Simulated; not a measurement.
# Relaxation around Ga on the Al site in AlGaN₂

Ga on the Al site in AlGaN₂, a crystal with space group P3m1: charge state +1, in a supercell of 72 atoms whose total spin moment was set to 1 μB. The atoms were relaxed with PBEsol.

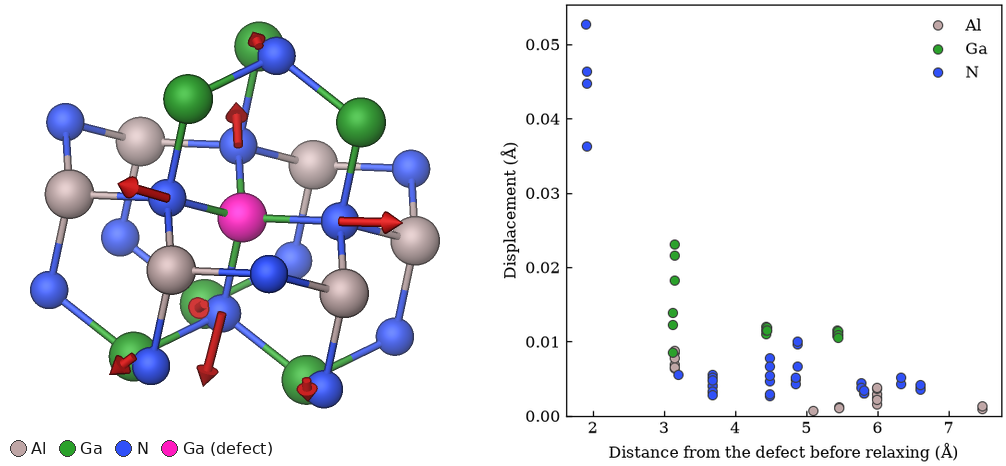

Left: the surroundings of the defect before relaxing, with arrows 28 times as long as the displacements. Right: how far each other atom moves.

The nearest neighbours of the Ga atom are four N. Their distance from it grows from 1.90 to 1.95 Å on average. The largest displacement of another atom is 0.05 Å; beyond 4.7 Å, half the shortest distance between a defect and its periodic image, no atom moves by more than 0.02 Å.

Run time: 2.4 min on 4 threads of Arm Neoverse V1, shared host (relaxation of atoms, PBEsol, spin-polarised, Al17Ga19N36, 72 atoms, charge +1, k-mesh 1×1×1, cutoff 420 eV).
